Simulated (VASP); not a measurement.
# Where the states of Mg₃Si₄H₂O₁₂ lie

Talc (Mg₃Si₄H₂O₁₂), triclinic, space group P1̄ (No. 2), a = 5.306 Å, b = 5.306 Å, c = 9.617 Å, α = 81.4°, β = 85.4° and γ = 60.1°. Computed with PBEsol in VASP (6 × 6 × 3 k-points). The cell was relaxed with PBEsol. Zero is the top of the valence band.

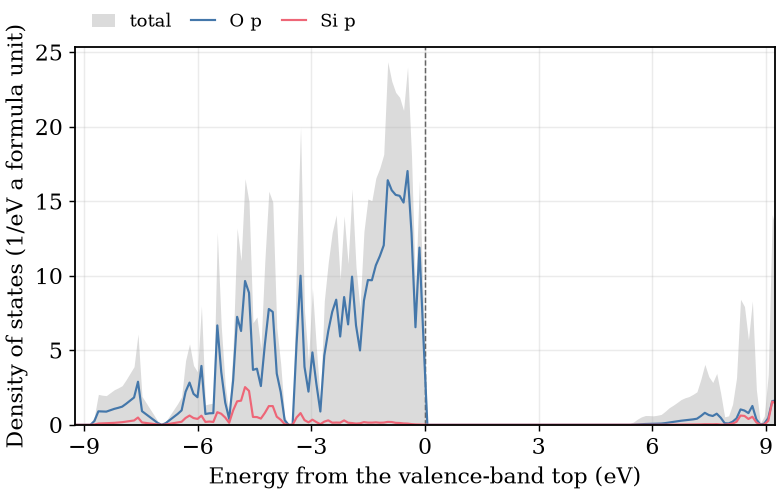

On the mesh of the run the filled and the empty states are 5.23 eV apart. The filled states reach without a break from zero down to about −3.4 eV and hold 48 electrons a formula unit; taken together they are mostly O p (about 65 %). The next group, from −8.7 to −3.7 eV, holds 24 electrons: mainly O p (about 50 %). The run's other about 24.3 electrons a formula unit lie deeper. Gaps from PBEsol tend to fall short of measured ones. Shares are parts of the total, and like the curves by orbital they count only what lies inside spheres round the atoms.

Cost of the run (VASP, SCF and DOS, PBEsol, Mg3Si4H2O12, 21 atoms, k-mesh 6×6×3, cutoff 520 eV): 3.6 min of wall time on 8 MPI ranks of Intel Xeon Platinum 8259CL at 2.50GHz (Skylake/Cascade Lake), shared host.
